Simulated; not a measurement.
## Geometry relaxation of GaNH3Cl3

The run: geometry relaxation of GaNH3Cl3. Method and program: RKS PBE0-D4/def2-SVP.

The input holds or restrains some coordinates. Forces given for the steps count only the free coordinates. Figures and captions count atoms from 1; the log counts them from 0 in places.

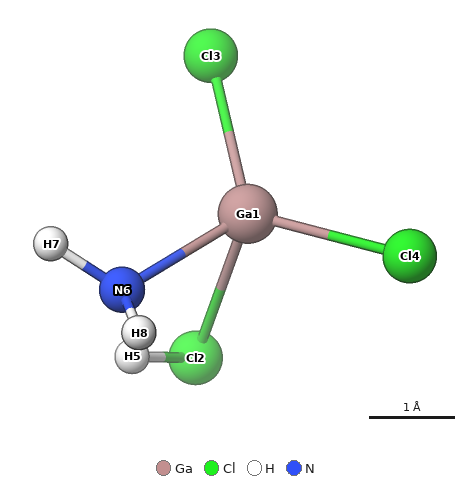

*The structure as given in the input (ball-and-stick view, seen at a tilt; atoms are numbered from 1 in the order of the input). Sticks mark near contacts.*

Bond lengths as drawn: Cl–Ga 2.09 to 2.47 Å, Cl–H 1.39 Å, Ga–N 1.95 Å and H–N 1.02 Å.

Key numbers

| quantity | value |
| --- | --- |
| outcome | converged under the restraints of the input |
| total energy | −91448.8673 eV |
| mean-field energy | −91448.6334 eV |
| dispersion energy | −0.2339 eV |
| SCF solution under orbital rotations | stable |
| largest force (length of the vector) at the end, held atoms and coordinates included | 1.276 eV/Å |
| dipole moment | 3.57 D |
| hardware | 8 threads of Arm Neoverse V1, 23 GiB of memory available, shared host |
| wall time | 6.5 s (CPU time 41 s) |
| peak memory | 0.32 GiB |

Input
```yaml
crystal:
  periodic: [false, false, false]
  atoms:
    - {symbol: Ga, position_ang: [-0.493200, -0.487300, -0.614100]}
    - {symbol: Cl, position_ang: [0.781200, 1.488800, -1.359900]}
    - {symbol: Cl, position_ang: [0.394600, -2.152800, -1.513500]}
    - {symbol: Cl, position_ang: [-2.517100, -0.026900, -0.863900]}
    - {symbol: H, position_ang: [0.855200, 1.174500, -0.006500]}
    - {symbol: N, position_ang: [0.310200, 0.100600, 1.057800]}
    - {symbol: H, position_ang: [0.980800, -0.519900, 1.504800]}
    - {symbol: H, position_ang: [-0.311700, 0.423000, 1.795200]}
basis:
  gaussian: {orbitals: def2-SVP}
hamiltonian: {xc: pbe0, dispersion: d4}
relax: {f_tol: 0.04, max_steps: 150, escape_saddle: false, constraints: [{distance: [0, 5]}, {distance: [1, 4]}, {distance: [0, 1]}, {distance: [4, 5]}]}
```

Command:
```bash
dft run in.yaml --threads 8 --pin off --events-out ev --progress --plain --max-ram 19148MiB
```

What the program printed
```
Functional definition: PBE0
  name "PBE0"
  cite "Adamo & Barone, J. Chem. Phys. 110, 6158 (1999) doi:10.1063/1.478522"
  cite "Perdew, Burke & Ernzerhof, Phys. Rev. Lett. 77, 3865 (1996) doi:10.1103/PhysRevLett.77.3865"
  parent pbe
  parameter a = 0.25
  parameter kappa = 0.804
  parameter beta = 0.06672455060314922
  exchange = (1 - a)*pbe_x(kappa = kappa, mu = beta*pi^2/3) + a*exact_x
  correlation = pbe_c(beta = beta)
1164 factors; integrals over basis functions are off by at most 3.1e-4 eV
mean field evaluation 1: about -91443.1034 eV, gradient 5.3e1 eV
mean field evaluation 2: about -91433.8987 eV, gradient 8.2e1 eV
mean field evaluation 4: about -91448.5364 eV, gradient 3.6e0 eV
mean field evaluation 8: about -91448.5772 eV, gradient 3.0e-2 eV
mean field -91448.57722781 eV, -3360.6732270500 hartree, gradient 1.5e-5 eV, S^2 0.000000; 0 other end points of the search recorded, 0 dependent functions left out
the calculation of the forces begins
reference -91448.57725490 eV, -3360.6732280456 hartree; 46, 46 occupied and 69, 69 virtual orbitals, 1164 factors
relax step   1: F+E_penalty+E_count = -91448.81438570 eV  Δ(F+E_penalty+E_count) = +0.000e0 eV  max|allowed force component| = 8.950e-1 eV/Å  Δτ_max = 0.0000 Å  (26 SCF iters, accepted)
  distance Ga 0 - N 5 held at 1.945849 Å   reaction = +9.2130e-1 eV/Å
  distance Cl 1 - H 4 held at 1.391385 Å   reaction = -8.6588e-1 eV/Å
  distance Ga 0 - Cl 1 held at 2.466837 Å   reaction = +8.1753e-2 eV/Å
  distance H 4 - N 5 held at 1.607178 Å   reaction = +5.1480e-1 eV/Å
these checks for a lower state are left out or cut short: starts, cluster_reference, orbital_swaps, neighbouring_geometries, increment
1164 factors; integrals over basis functions are off by at most 3.1e-4 eV
mean field evaluation 16: about -91448.5976 eV, gradient 4.1e0 eV
mean field -91448.62975794 eV, -3360.6751574966 hartree, gradient 6.2e-6 eV, S^2 0.000000; 0 other end points of the search recorded, 0 dependent functions left out
the calculation of the forces begins
reference -91448.62978507 eV, -3360.6751584938 hartree; 46, 46 occupied and 69, 69 virtual orbitals, 1164 factors
relax step   2: F+E_penalty+E_count = -91448.86388948 eV  Δ(F+E_penalty+E_count) = -4.950e-2 eV  max|allowed force component| = 1.390e-1 eV/Å  Δτ_max = 0.0473 Å  (30 SCF iters, accepted)
  distance Ga 0 - N 5 held at 1.945849 Å   reaction = +5.9149e-1 eV/Å
  distance Cl 1 - H 4 held at 1.391385 Å   reaction = -8.0532e-1 eV/Å
  distance Ga 0 - Cl 1 held at 2.466837 Å   reaction = -9.3640e-2 eV/Å
  distance H 4 - N 5 held at 1.607178 Å   reaction = +5.4956e-1 eV/Å
these checks for a lower state are left out or cut short: starts, cluster_reference, orbital_swaps, neighbouring_geometries, increment
1164 factors; integrals over basis functions are off by at most 3.2e-4 eV
mean field -91448.63238181 eV, -3360.6752539223 hartree, gradient 5.6e-6 eV, S^2 0.000000; 0 other end points of the search recorded, 0 dependent functions left out
the calculation of the forces begins
reference -91448.63240894 eV, -3360.6752549191 hartree; 46, 46 occupied and 69, 69 virtual orbitals, 1164 factors
relax step   3: F+E_penalty+E_count = -91448.86612334 eV  Δ(F+E_penalty+E_count) = -2.234e-3 eV  max|allowed force component| = 6.336e-2 eV/Å  Δτ_max = 0.0231 Å  (30 SCF iters, accepted)
  distance Ga 0 - N 5 held at 1.945849 Å   reaction = +5.8765e-1 eV/Å
  distance Cl 1 - H 4 held at 1.391385 Å   reaction = -7.7104e-1 eV/Å
  distance Ga 0 - Cl 1 held at 2.466837 Å   reaction = -1.1697e-1 eV/Å
  distance H 4 - N 5 held at 1.607178 Å   reaction = +5.5475e-1 eV/Å
these checks for a lower state are left out or cut short: starts, cluster_reference, orbital_swaps, neighbouring_geometries, increment
1164 factors; integrals over basis functions are off by at most 3.2e-4 eV
mean field evaluation 32: about -91448.6334 eV, gradient 5.6e-4 eV
mean field -91448.63339233 eV, -3360.6752910580 hartree, gradient 1.7e-5 eV, S^2 0.000000; 0 other end points of the search recorded, 0 dependent functions left out
the calculation of the forces begins
reference -91448.63341945 eV, -3360.6752920546 hartree; 46, 46 occupied and 69, 69 virtual orbitals, 1164 factors
relax step   4: F+E_penalty+E_count = -91448.86724531 eV  Δ(F+E_penalty+E_count) = -1.122e-3 eV  max|allowed force component| = 3.462e-2 eV/Å  Δτ_max = 0.0115 Å  (24 SCF iters, accepted)
```

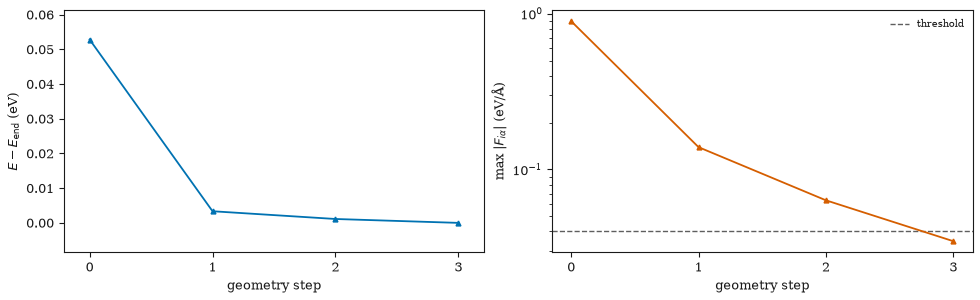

*Progress of the restrained relaxation, step by step (the first geometry is step 0 here and step 1 in the log).*

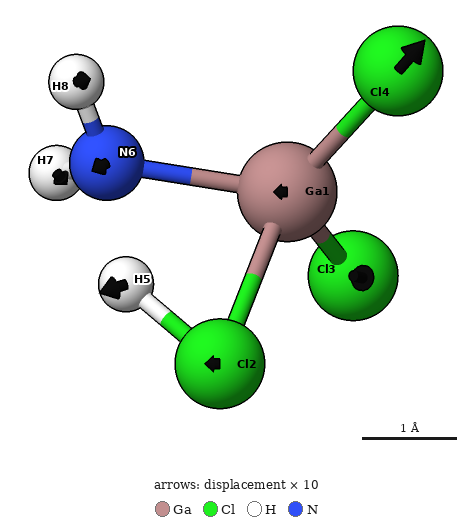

*The starting structure with the displacements as black arrows, magnified 10 times (ball-and-stick view, seen at a tilt). The two geometries are laid on each other by the best rigid fit.*

The energy falls by 0.053 eV in 3 geometry steps. The largest force component goes from 0.9 to 0.035 eV/Å. The largest moves after the best rigid fit, 0.046 Å, are those of Cl3 and Cl4. Largest moves by element: Cl 0.046 Å, H 0.033 Å, N 0.021 Å, Ga 0.016 Å. Among the contacts that change: Ga1–Cl3 2.091 → 2.141 Å. Among the angles that change: H7–N6–H8 106.1° → 108.4°, Ga1–N6–H7 117.7° → 115.7°. (Atoms are counted from 1 in the order of the input.)

```
  distance Ga 0 - N 5 held at 1.945849 Å   reaction = +6.0879e-1 eV/Å
  distance Cl 1 - H 4 held at 1.391385 Å   reaction = -7.7570e-1 eV/Å
  distance Ga 0 - Cl 1 held at 2.466837 Å   reaction = -1.1256e-1 eV/Å
  distance H 4 - N 5 held at 1.607178 Å   reaction = +5.6601e-1 eV/Å
1164 factors; integrals over basis functions are off by at most 3.2e-4 eV
mean field -91448.63339233 eV, -3360.6752910580 hartree, gradient 1.7e-5 eV, S^2 0.000000; 1 other end points of the search recorded, 0 dependent functions left out
the calculation of the forces begins
reference -91448.63341945 eV, -3360.6752920546 hartree; 46, 46 occupied and 69, 69 virtual orbitals, 1164 factors
Total energy: -91448.86727243 eV, -3360.6838859934 hartree
Atom 0 at    -0.485305    -0.480111    -0.602526 Å, force     0.196356     0.093102     0.573470 eV/Å
Atom 1 at     0.790095     1.495871    -1.346929 Å, force     0.010333     0.252783    -0.778455 eV/Å
Atom 2 at     0.399983    -2.195133    -1.529322 Å, force    -0.008520     0.011994     0.006762 eV/Å
Atom 3 at    -2.562384    -0.033275    -0.867052 Å, force     0.015154    -0.005332     0.001671 eV/Å
Atom 4 at     0.874876     1.196263     0.009168 Å, force    -0.150798    -0.555709     1.138341 eV/Å
Atom 5 at     0.323025     0.116456     1.063919 Å, force    -0.056886     0.189759    -0.874533 eV/Å
Atom 6 at     0.987337    -0.529782     1.488939 Å, force     0.002427     0.002951    -0.034623 eV/Å
Atom 7 at    -0.327626     0.429711     1.783704 Å, force    -0.008067     0.010452    -0.032633 eV/Å
Dipole moment:     0.289535     0.195806     0.655546 e Å
```

Trajectory as extended XYZ (Å, eV, eV/Å), 4 frames, from step=1 to step=4
```
8
Properties=species:S:1:pos:R:3:forces:R:3 step=1 energy=-91448.81439
Ga   -0.4932   -0.4873   -0.6141    0.6429   0.5356   1.1204
Cl    0.7812    1.4888   -1.3599    0.0288   0.2737  -0.7680
Cl    0.3946   -2.1528   -1.5135    0.3727  -0.7376  -0.4052
Cl   -2.5171   -0.0269   -0.8639   -0.8950   0.1860  -0.1220
H     0.8552    1.1745   -0.0065   -0.1142  -0.5269   1.2079
N     0.3102    0.1006    1.0578    0.0279   0.2789  -0.7930
H     0.9808   -0.5199    1.5048    0.1474  -0.1353  -0.1603
H    -0.3117    0.4230    1.7952   -0.2104   0.1255  -0.0799
8
Properties=species:S:1:pos:R:3:forces:R:3 step=2 energy=-91448.86389
Ga   -0.4932   -0.4893   -0.6075    0.2778   0.1852   0.6375
Cl    0.7859    1.4884   -1.3410    0.0311   0.2990  -0.8358
Cl    0.4041   -2.1952   -1.5313   -0.0033  -0.0369  -0.0196
Cl   -2.5641   -0.0289   -0.8683   -0.0385  -0.0112  -0.0111
H     0.8807    1.2021    0.0173   -0.2117  -0.6272   1.0963
N     0.3181    0.1121    1.0558   -0.0060   0.2132  -0.7217
H     0.9877   -0.5215    1.4907    0.0258  -0.0477  -0.0840
H    -0.3192    0.4321    1.7841   -0.0753   0.0255  -0.0616
8
Properties=species:S:1:pos:R:3:forces:R:3 step=3 energy=-91448.86612
Ga   -0.4832   -0.4773   -0.6022    0.1567   0.0446   0.5552
Cl    0.7903    1.4978   -1.3522   -0.0014   0.2272  -0.7478
Cl    0.4038   -2.1937   -1.5295   -0.0229   0.0390   0.0203
Cl   -2.5621   -0.0292   -0.8666    0.0478  -0.0125   0.0048
H     0.8684    1.1895    0.0024   -0.1138  -0.5140   1.1682
N     0.3230    0.1157    1.0665   -0.0620   0.1832  -0.8767
H     0.9866   -0.5306    1.4935    0.0054   0.0108  -0.0634
H    -0.3268    0.4277    1.7880   -0.0097   0.0217  -0.0605
8
Properties=species:S:1:pos:R:3:forces:R:3 step=4 energy=-91448.86725
Ga   -0.4853   -0.4801   -0.6025    0.1964   0.0931   0.5735
Cl    0.7901    1.4959   -1.3469    0.0103   0.2528  -0.7785
Cl    0.4000   -2.1951   -1.5293   -0.0085   0.0120   0.0068
Cl   -2.5624   -0.0333   -0.8671    0.0152  -0.0053   0.0017
H     0.8749    1.1963    0.0092   -0.1508  -0.5557   1.1383
N     0.3230    0.1165    1.0639   -0.0569   0.1898  -0.8745
H     0.9873   -0.5298    1.4889    0.0024   0.0030  -0.0346
H    -0.3276    0.4297    1.7837   -0.0081   0.0105  -0.0326
```
